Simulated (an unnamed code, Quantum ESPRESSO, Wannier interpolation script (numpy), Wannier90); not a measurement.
# Spin Hall response of Tc, part 2 of 2

Wanted: a Wannier model of Tc with spin–orbit coupling and its spin Hall conductivity.

Quantum ESPRESSO and Wannier90; PBE, plane waves, spinors with spin–orbit coupling; Wannier interpolation.

So far. Step 2 (The state with spin–orbit coupling): The run, held to time reversal, converged; its Fermi energy lies at 22.71 eV on this program's zero.

## (7) Check of the interpolation

Level of this step: PBE plane-wave DFT on spinors with spin-orbit coupling, PseudoDojo norm-conserving fully relativistic potentials; Wannier interpolation (Wannier90).

Before any sum the model is held against the path.

File w.win:

```
(the same file with)
geninterp = true
```

Launch:

```sh
OMP_NUM_THREADS=1 postw90.x w > geninterp.out
```

Log:

```text
[excerpt: banners, tables of k-points and intermediate centres left out]
                                    SYSTEM
                                    ------
                              Lattice Vectors (Ang)
                    a_1     2.740000   0.000000   0.000000
                    a_2    -1.370000   2.372910   0.000000
                    a_3     0.000000   0.000000   4.398000
                   Unit Cell Volume:      28.59479  (Ang^3)
                        Reciprocal-Space Vectors (Ang^-1)
                    b_1     2.293133   1.323941  -0.000000
                    b_2     0.000000   2.647882   0.000000
                    b_3     0.000000  -0.000000   1.428646
 *----------------------------------------------------------------------------*
 |   Site       Fractional Coordinate          Cartesian Coordinate (Ang)     |
 +----------------------------------------------------------------------------+
 | tc   1   0.33333   0.66667   0.25000   |   -0.00000   1.58194   1.09950    |
 | tc   2   0.66667   0.33333   0.75000   |    1.37000   0.79097   3.29850    |
 *----------------------------------------------------------------------------*
 *-------------------------------- POSTW90 -----------------------------------*
 |  Number of Wannier Functions               :                36             |
 |  Number of electrons per state             :                 1             |
 |  Scissor shift applied to conduction bands :             0.000             |
 |  Number of valence bands                   :       not defined             |
 |  Fermi energy (eV)                         :             0.000             |
 |  Output verbosity (1=low, 5=high)          :                 1             |
 |  Timing Level (1=low, 5=high)              :                 1             |
[... cut ...]
 *----------------------------------------------------------------------------*
 *----------------------------------------------------------------------------*
 *------------------------Generic Band Interpolation--------------------------*
 |  Compute Properties at given k-points      :                 T             |
 |  Calculate band gradients                  :                 F             |
 |  Write data into a single file             :                 T             |
 *----------------------------------------------------------------------------*
 *---------------------------------- K-MESH ----------------------------------*
 +----------------------------------------------------------------------------+
 |                    Distance to Nearest-Neighbour Shells                    |
 |                    ------------------------------------                    |
 |          Shell             Distance (Ang^-1)          Multiplicity         |
 |          -----             -----------------          ------------         |
 +----------------------------------------------------------------------------+
 | The b-vectors are chosen automatically                                     |
 | The following shells are used:                       1,  2                 |
 +----------------------------------------------------------------------------+
 |                        Shell   # Nearest-Neighbours                        |
 |                        -----   --------------------                        |
 |                          1               6                                 |
 |                          2               2                                 |
 +----------------------------------------------------------------------------+
 | Completeness relation is fully satisfied [Eq. (B1), PRB 56, 12847 (1997)]  |
 +----------------------------------------------------------------------------+
 |                  b_k Vectors (Ang^-1) and Weights (Ang^2)                  |
 |                  ----------------------------------------                  |
 |            No.         b_k(x)      b_k(y)      b_k(z)        w_b           |
 |            ---        --------------------------------     --------        |
 +----------------------------------------------------------------------------+
 |                           b_k Directions (Ang^-1)                          |
 |                           -----------------------                          |
 |            No.           x           y           z                         |
 |            ---        --------------------------------                     |
 +----------------------------------------------------------------------------+
 Reading restart information from file w.chk :
 written on   at 19:50:44 ... done
 *---------------------------------------------------------------------------*
 |                      Generic Band Interpolation routines                  |
 *---------------------------------------------------------------------------*
 |                                All done.                                  |
 *---------------------------------------------------------------------------*
 *===========================================================================*
 *===========================================================================*
 All done: postw90 exiting
```

Wannier model against the run's bands. Electronic bands along the path, in eV, zero at the Fermi level; # counts the bands kept:

```csv
point,#11,#12,#13,#14,#15,#16,#17,#18
Γ,-1.04,-1.04,-0.80,-0.80,-0.25,-0.25,-0.13,-0.13
M,-1.01,-1.01,-0.59,-0.59,2.87,2.87,3.18,3.18
K,-1.94,-1.94,-0.12,-0.12,2.17,2.17,2.28,2.28
Γ,-1.04,-1.04,-0.80,-0.80,-0.25,-0.25,-0.13,-0.13
A,-1.83,-1.83,-1.69,-1.69,-1.67,-1.67,1.69,1.69
L,0.05,0.05,1.33,1.33,1.34,1.34,3.15,3.15
```

The same for DFT:

```csv
point,#11,#12,#13,#14,#15,#16,#17,#18
Γ,-1.04,-1.04,-0.80,-0.80,-0.25,-0.25,-0.13,-0.13
M,-1.01,-1.01,-0.59,-0.59,2.87,2.87,3.18,3.18
K,-1.94,-1.94,-0.12,-0.12,2.17,2.17,2.28,2.28
Γ,-1.04,-1.04,-0.80,-0.80,-0.25,-0.25,-0.13,-0.13
A,-1.84,-1.84,-1.67,-1.67,-1.67,-1.67,1.75,1.75
L,0.05,0.05,1.34,1.34,1.34,1.34,3.12,3.12
```

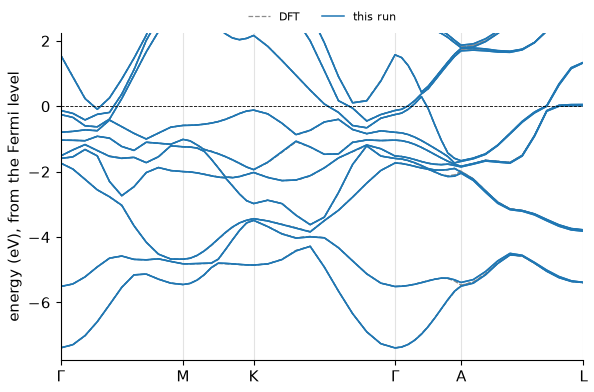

Electronic bands along the path; dashed: DFT.

This step gave:

```yaml
miss_along_the_path_near_the_fermi_energy_r_m_s: 0.0067 eV
miss_along_the_path_near_the_fermi_energy_largest: 0.0287 eV
```

## (8) Interpolation on dense meshes

The spin Berry curvature peaks sharply where spin–orbit coupling splits states near the Fermi energy, so the sum is repeated on finer meshes, and a temperature smooths the occupation step.

A script takes Wannier90's subspace and gauge as they are, with no iterations of its own, and reads the exact spin matrices. Pairs of states closer than 0.02 eV are damped in the spin and orbital sums (the key broadening serves the optics alone). Meshes are rounded to multiples of the Wannier mesh, and the results are averaged over the point group, which imposes its zeros and equalities. The key l_leaves_out drops the listed p shells from the orbital operator. 

File berry.in:

```
seed = w
model = wannier90
reduce_mesh = true
fermi_energy = 22.71373
temperature = 100
threads = 2
electrons = 14
meshes = 24 24 12  54 54 27  78 78 39
outer_window = 15.12 66.72
frozen_window = 15.12 25.71
l_leaves_out = 2 5  # p shells of the metals
broadening = 0.2
```

Launch:

```sh
python berry.py berry.in
```

Log:

```text
Wannier interpolation of Berry-phase quantities

 bands 74, functions 36, k-points 108 (6 6 3), neighbours 8
 states in the outer window: 68 to 72; frozen: 16 to 24
 subspace: Omega_I = 30.7781 A^2 [...]; least singular value of the projections 6.67e-02; [...]; share on the trial orbitals 0.9825
 total spread 39.0812 A^2
   n      centre (A)                     spread (A^2)
   1    0.6961    1.9591    1.3859     1.2428
   2    0.6959    1.9590    1.3862     1.2427
   3   -0.3645    1.9170    0.6525     1.1857
   4   -0.3649    1.9169    0.6526     1.1856
   5   -0.6218    1.9108    1.4611     1.2176
   6   -0.6216    1.9107    1.4612     1.2176
[...]
sums are averaged over 48 operations of the point group (24 with time reversal)
 Fermi level of the model for 14 electrons at 100 K: 22.6246 eV (-89 meV from the typed one)
 model ready after 9 s

 anomalous Hall conductivity at the Fermi level (S/cm)
   mesh            T = 0: yz          zx          xy    |  T: yz          zx          xy       seconds   points summed
   24   24   12          0.0         0.0         0.0  |         0.0         0.0         0.0      10.2      6912
   54   54   27          0.0         0.0         0.0  |         0.0         0.0         0.0       9.6      6480
   78   78   39          0.0         0.0         0.0  |         0.0         0.0         0.0      23.4     15876
 mesh 24 24 12: spin Hall z:xy x:yz y:zx    -358.0     -48.0    -105.1; orbital    4061.2    5148.9    4283.4; Nernst   0.000   0.000   0.000
 mesh 54 54 27: spin Hall z:xy x:yz y:zx    -224.0     -34.7     -87.4; orbital    3979.5    5133.9    4271.8; Nernst   0.000   0.000   0.000
 mesh 78 78 39: spin Hall z:xy x:yz y:zx     -94.2      -0.1     -84.5; orbital    3959.0    5130.8    4317.2; Nernst   0.000   0.000   0.000
 largest part removed by the averaging on the shifted mesh 24 24 12 (noise of model and mesh): ahc 4, shc 74, ohc 174

 at the Fermi level, T = 100 K: states below 14.006, density of states 1.890 /eV a cell
[...]
plasma energies xx yy zz (eV):    7.672    7.672    9.162
[...]
spin Hall conductivity ((hbar/e) S/cm); rows current, columns field
   x         0.0        0.0        0.0
             0.0        0.0       -0.1
             0.0       84.5        0.0
   y         0.0        0.0        0.1
             0.0        0.0        0.0
           -84.5        0.0        0.0
   z         0.0      -94.2        0.0
            94.2        0.0        0.0
             0.0        0.0        0.0
 orbital (atom-centred) Hall conductivity ((hbar/e) S/cm); rows current, columns field
   x         0.0        0.0        0.0
             0.0        0.0     5130.8
             0.0    -4317.2        0.0
   y         0.0        0.0    -5130.8
             0.0        0.0        0.0
          4317.2        0.0        0.0
   z         0.0     3959.0        0.0
         -3959.0        0.0        0.0
             0.0        0.0        0.0
[...]
done after 52 s
```

It took 53 s on 2 threads; peak memory 0.49 GiB.

Counting electrons on the dense mesh moves the Fermi energy by -89 meV from the typed one; the mesh and smearing of the self-consistent run and the miss of the model all enter. All sums of the script use the moved value.

The model follows the run's bands within 1.5 eV of the Fermi energy to 6.7 meV r.m.s. and 29 meV at worst, inside the 50 and 400 meV that were set as limits.

On the meshes from coarse to fine the spin Hall component z:xy at 100 K reads -358, -224 and -94 (hbar/e) S/cm. The last step changes it by about 138 %, so the sum is not converged.

T = 100 K, mesh [78, 78, 39]. Table of spin Hall conductivity by shift of the Fermi energy, zero at the neutral filling; values in (hbar/e) S/cm:

```csv
shift of the Fermi energy (eV),z:xy,x:yz,y:zx
-1.50,-770,-973,-1014
-1.25,-776,-892,-1013
-1.00,98.8,-386,-358
-0.75,-47.8,-466,-524
-0.50,-123,-374,-306
-0.25,-274,-289,-368
0.00,-94.2,-0.1000,-84.5
0.25,-198,82.4,36.9
0.50,-129,106,238
0.75,-179,-79,23.5
1.00,-126,-67.3,-21.8
1.25,-4.8,-15.3,-5.4
1.50,96.5,74.3,18.4
```

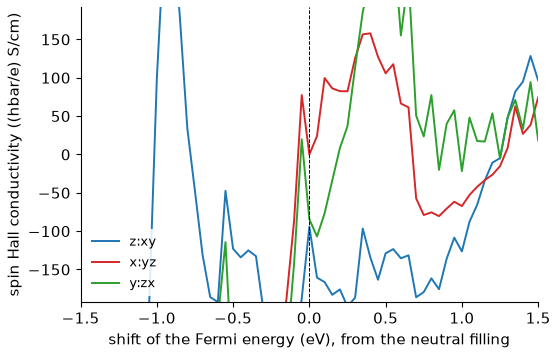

Spin Hall conductivity, plotted against shift of the Fermi energy. Below 1 eV the curve runs off the scale.

Lorentzian half width 0.2 eV; sound only where both levels lie in the frozen window. Interband conductivity against photon energy:

```csv
photon energy (eV),Re xx = Re yy (S/cm),Re zz (S/cm)
0.000,4031,4864
0.500,6468,6880
1.000,7359,6268
1.500,8225,7752
2.000,10866,8305
2.500,11883,9456
3.000,13637,9790
3.500,15467,11646
4.000,10734,12035
4.500,8283,11195
5.000,7500,7276
5.500,5445,5526
6.000,4255,4412
```

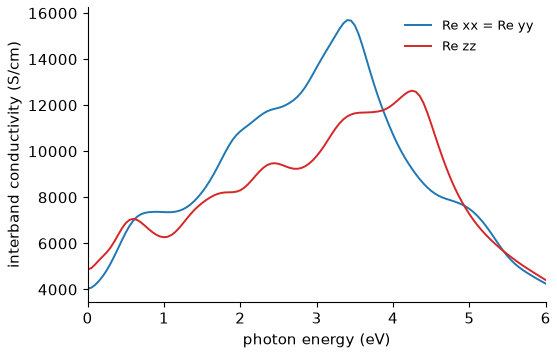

Interband conductivity, plotted against photon energy.

## (9) Spin Hall conductivity by postw90

postw90 gives one component by its own formula, as a check of size and sign.

File w.win:

```
(the same file with)
berry = true
berry_task = shc
shc_method = qiao
berry_kmesh = 18 18 9
shc_alpha = 1
shc_beta = 2
shc_gamma = 3
kubo_adpt_smr = false
kubo_smr_fixed_en_width = 0.02
fermi_energy_min = 21.7137
fermi_energy_max = 23.7137
fermi_energy_step = 0.1
```

Launch:

```sh
OMP_NUM_THREADS=1 mpirun -n 2 postw90.x w > shc.out
```

Log:

```text
[excerpt: banners, tables of k-points and intermediate centres left out]
                                    SYSTEM
                                    ------
                              Lattice Vectors (Ang)
                    a_1     2.740000   0.000000   0.000000
                    a_2    -1.370000   2.372910   0.000000
                    a_3     0.000000   0.000000   4.398000
                   Unit Cell Volume:      28.59479  (Ang^3)
                        Reciprocal-Space Vectors (Ang^-1)
                    b_1     2.293133   1.323941  -0.000000
                    b_2     0.000000   2.647882   0.000000
                    b_3     0.000000  -0.000000   1.428646
 *----------------------------------------------------------------------------*
 |   Site       Fractional Coordinate          Cartesian Coordinate (Ang)     |
 +----------------------------------------------------------------------------+
 | tc   1   0.33333   0.66667   0.25000   |   -0.00000   1.58194   1.09950    |
 | tc   2   0.66667   0.33333   0.75000   |    1.37000   0.79097   3.29850    |
 *----------------------------------------------------------------------------*
 *-------------------------------- POSTW90 -----------------------------------*
 |  Number of Wannier Functions               :                36             |
 |  Number of electrons per state             :                 1             |
 |  Scissor shift applied to conduction bands :             0.000             |
 |  Number of valence bands                   :       not defined             |
 |  Fermi energy     :      21 steps from   21.714 to   23.714 eV             |
 |  Output verbosity (1=low, 5=high)          :                 1             |
 |  Timing Level (1=low, 5=high)              :                 1             |
[... cut ...]
 +----------------------------------------------------------------------------+
 | Completeness relation is fully satisfied [Eq. (B1), PRB 56, 12847 (1997)]  |
 +----------------------------------------------------------------------------+
 |                  b_k Vectors (Ang^-1) and Weights (Ang^2)                  |
 |                  ----------------------------------------                  |
 |            No.         b_k(x)      b_k(y)      b_k(z)        w_b           |
 |            ---        --------------------------------     --------        |
 +----------------------------------------------------------------------------+
 |                           b_k Directions (Ang^-1)                          |
 |                           -----------------------                          |
 |            No.           x           y           z                         |
 |            ---        --------------------------------                     |
 +----------------------------------------------------------------------------+
 Reading restart information from file w.chk :
 written on   at 19:50:44 ... done
 Reading overlaps from w.mmn in get_AA_R
 Reading spin matrices from w.spn in get_SS_R : Created
 Reading spin matrices from w.spn in get_SHC_R : Created
 Reading overlaps from w.mmn in get_SHC_R
 Properties calculated in module  b e r r y
   * Spin Hall Conductivity
     Qiao's SHC (Phys.Rev.B 98.214402)
     Fermi energy scan
 Calculation started
   k-points       wall      diff
 Interpolation grid: 18 18 9
 Using fixed smearing
       fixed smearing width    0.020 eV
 Output data files related to Spin Hall conductivity:
   * w-shc-fermiscan.dat
 All done: postw90 exiting
```

T = 0 K, mesh [18, 18, 9]. The spin Hall conductivity, z:xy by shift of the Fermi energy, zero at the Fermi energy typed for the model:

```csv
shift of the Fermi energy (eV),"spin Hall conductivity, z:xy ((hbar/e) S/cm)"
-1.000,321
-0.900,-182
-0.800,-345
-0.700,-28.8
-0.600,-782
-0.500,-1639
-0.400,-263
-0.300,32.9
-0.200,207
-0.100,-40.5
0.000,-105
0.100,-129
0.200,-202
0.300,-219
0.400,-106
0.500,-142
0.600,-97.6
0.700,-172
0.800,-167
0.900,43.1
1.000,112
```

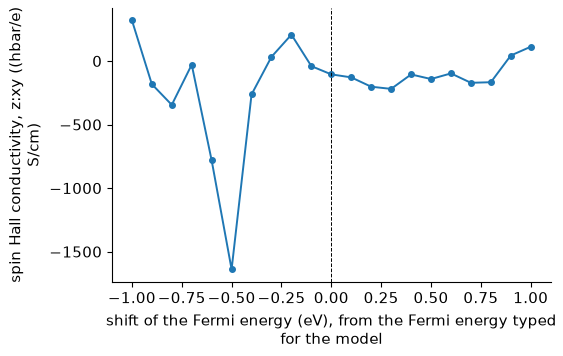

Spin Hall conductivity, z:xy, plotted against shift of the Fermi energy.

The scan is centred on the Fermi energy typed for the model. At zero temperature and on this coarse mesh it is a rough check: at zero shift it gives -105, and the dense sum at 100 K gave -94.2 for this component, at a Fermi energy moved by -89 meV.

## (10) Results

| Property | Result |
| --- | --- |
| spin Hall conductivity z:xy (spin:current,field) at 100 K | -94 (hbar/e) S/cm |
| Wannier functions | 36, miss along the path 6.7 meV r.m.s. near the Fermi energy |

In words: The spin Hall conductivity z:xy is -94 (hbar/e) S/cm (in doubt, see below). In doubt: the spin Hall value (not converged in the mesh; on the coarsest mesh the averaging over the point group removed a part that isn't small against it). Only the intrinsic part is computed; wherever there are carriers, scattering adds side-jump and skew parts of either sign.

[Logs and program files are shortened in this print: banners, set-up blocks, solver, clock and traceback lines can be left out without a mark of their own.]

[Logs are printed without paths, hosts, clocks, repeated set-up lines and the standing remarks that a program may print on its own settings, such as how far it seeks lower states.]

[Hosts, paths, dates, database ids (printed as entryN), source tags and the programs' standing remarks are cut or masked in the printed files.]

[Where a cell is said to come from a database of computed structures, the database is the Materials Project.]

[Lattice constants of own cells that a recipe calls measured were typed without a cited source.]

[This study's Quantum ESPRESSO runs used version 7.5.]
